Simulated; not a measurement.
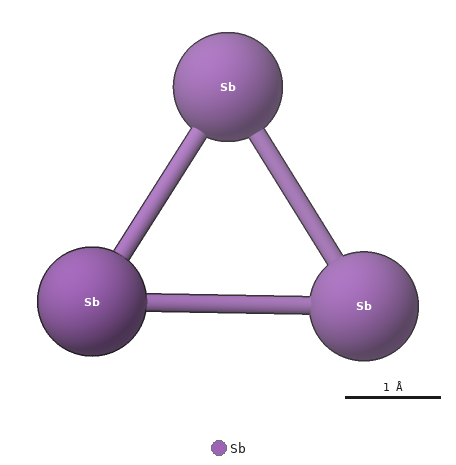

*The structure (ball-and-stick view, seen on its broad side). Sticks mark near contacts.*

Bond lengths as drawn: Sb–Sb 2.72 to 2.89 Å.

# Single-point calculation, with input and output: Sb3 (charge +1)

- system: Sb3, charge +1
- method: RKS PBE0-D4/def2-SVP

The geometry comes from this level: r2SCAN-D4/def2-SVP.

### The input
```yaml
crystal:
  periodic: [false, false, false]
  atoms:
    - {symbol: Sb, position_ang: [-0.533410, -0.460831, -1.475469]}
    - {symbol: Sb, position_ang: [0.950289, 1.203478, 0.079609]}
    - {symbol: Sb, position_ang: [-0.416879, -0.742657, 1.395861]}
basis:
  gaussian: {orbitals: def2-SVP}
total_charge: 1
hamiltonian: {xc: pbe0, dispersion: d4}
output: {orbitals: {seedname: orbitals}}
```

Run on 4 threads of Arm Neoverse V1, 23 GiB of memory available, shared host.

Launch command:
```bash
dft run in.yaml --threads 4 --pin off --events-out ev --progress --plain --max-ram 3916MiB
```

### What the program printed
```
Functional definition: PBE0
  name "PBE0"
  cite "Adamo & Barone, J. Chem. Phys. 110, 6158 (1999) doi:10.1063/1.478522"
  cite "Perdew, Burke & Ernzerhof, Phys. Rev. Lett. 77, 3865 (1996) doi:10.1103/PhysRevLett.77.3865"
  parent pbe
  parameter a = 0.25
  parameter kappa = 0.804
  parameter beta = 0.06672455060314922
  exchange = (1 - a)*pbe_x(kappa = kappa, mu = beta*pi^2/3) + a*exact_x
  correlation = pbe_c(beta = beta)
1002 factors; integrals over basis functions are off by at most 1.9e-4 eV
mean field evaluation 1: about -19607.0014 eV, gradient 1.5e1 eV
mean field evaluation 2: about -19606.8824 eV, gradient 1.6e1 eV
mean field evaluation 4: about -19607.8409 eV, gradient 7.5e-1 eV
mean field evaluation 8: about -19607.9021 eV, gradient 2.0e-2 eV
mean field evaluation 16: about -19607.9021 eV, gradient 8.5e-5 eV
mean field -19607.90212564 eV, -720.5771124040 hartree, gradient 8.5e-5 eV, S^2 0.000000; 0 other end points of the search recorded, 0 dependent functions left out
reference -19607.90214571 eV, -720.5771131414 hartree; 34, 34 occupied and 44, 44 virtual orbitals, 1002 factors
Total energy: -19608.04617576 eV, -720.5824061479 hartree
```

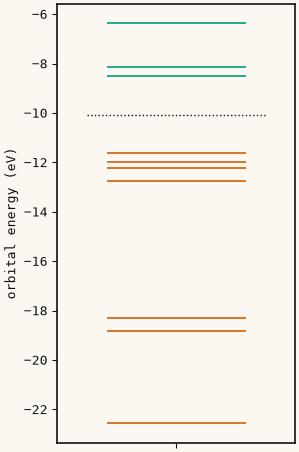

*Orbital energies near the frontier; the dotted line parts filled from empty levels, and levels within 0.02 eV of each other stand side by side.*

Highest filled −11.63 eV, lowest empty −8.51 eV, 3.12 eV apart.

### Summary

```csv
quantity,value
outcome,converged
total energy,−19608.0462 eV
mean-field energy,−19607.9021 eV
dispersion energy,−0.1440 eV
SCF solution under orbital rotations,stable
HOMO,−11.63 eV
LUMO,−8.51 eV
wall time,1.1 s (CPU time 3.6 s)
peak memory,0.18 GiB
```
